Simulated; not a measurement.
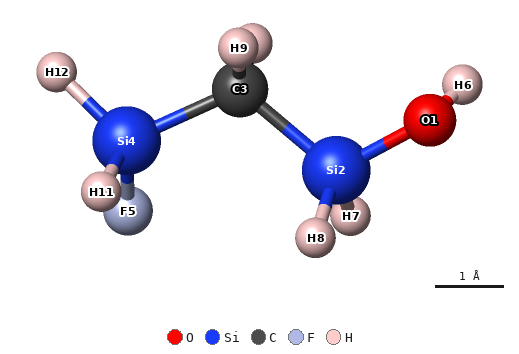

**Figure 1.** The structure as given in the input (ball-and-stick view, seen at a tilt; atoms are numbered from 1 in the order of the input).

**Run report: CH$_{7}$FOSi$_{2}$, single-point calculation**

- system: CH$_{7}$FOSi$_{2}$
- method: RHF-MP2, frozen core/def2-QZVPP

The geometry comes from this level: PBE0-D4/def2-TZVP.

The input:
```yaml
crystal:
  periodic: [false, false, false]
  atoms:
    - {symbol: O, position_ang: [-1.430561, 2.021090, 1.124619]}
    - {symbol: Si, position_ang: [-0.522930, 1.250648, -0.017153]}
    - {symbol: C, position_ang: [-0.156494, -0.522293, 0.449698]}
    - {symbol: Si, position_ang: [1.151997, -1.367469, -0.555415]}
    - {symbol: F, position_ang: [0.789011, -1.242790, -2.113232]}
    - {symbol: H, position_ang: [-2.364001, 1.812913, 1.171431]}
    - {symbol: H, position_ang: [-1.215183, 1.268868, -1.333873]}
    - {symbol: H, position_ang: [0.743706, 2.017590, -0.090742]}
    - {symbol: H, position_ang: [0.186550, -0.530856, 1.492701]}
    - {symbol: H, position_ang: [-1.078271, -1.113064, 0.407471]}
    - {symbol: H, position_ang: [2.473479, -0.723599, -0.351977]}
    - {symbol: H, position_ang: [1.240795, -2.816037, -0.244128]}
basis:
  gaussian: {orbitals: "def2-QZVPP.json"}
correlation: {method: mp2}
```

Command:
```bash
dft run in.yaml --threads 4 --pin off --events-out ev --progress --plain --max-ram 10444MiB
```

What the program printed:
```
Functional definition: HF
  name "HF"
  cite "Fock, Z. Phys. 61, 126 (1930) doi:10.1007/BF01340294"
  parent pbe
  exchange = exact_x
  correlation = 0
3094 factors; integrals over basis functions are off by at most 9.5e-4 eV
mean field evaluation 1: about -21611.3063 eV, gradient 4.9e1 eV
mean field evaluation 2: about -21611.4362 eV, gradient 5.0e1 eV
mean field evaluation 4: about -21616.4199 eV, gradient 4.1e0 eV
mean field evaluation 8: about -21616.4860 eV, gradient 2.4e-1 eV
mean field -21616.48629089 eV, -794.3912190097 hartree, gradient 4.4e-6 eV, S^2 0.000000; 0 other end points of the search recorded, 0 dependent functions left out
13 core orbitals not correlated: weight in the atoms' cores, before any rotation towards them, 1.000 or more for the frozen orbitals, at most 0.000 for the correlated occupied ones
reference -21616.48629089 eV, -794.3912190097 hartree; 16, 16 occupied and 492, 492 virtual orbitals, 3094 factors
second order -26.89340812 eV of doubles, -0.00000000 eV of singles
Total energy: -21643.37969901 eV, -795.3795335289 hartree
```

Results in brief:

| quantity | value |
| --- | --- |
| outcome | converged |
| total energy | −21643.3797 eV |
| mean-field energy | −21616.4863 eV |
| SCF solution under orbital rotations | stable |
| hardware | 4 threads of Arm Neoverse V1, 23 GiB of memory available, shared host |
| wall time | 25 s (CPU time 96 s) |
| peak memory | 3.5 GiB |
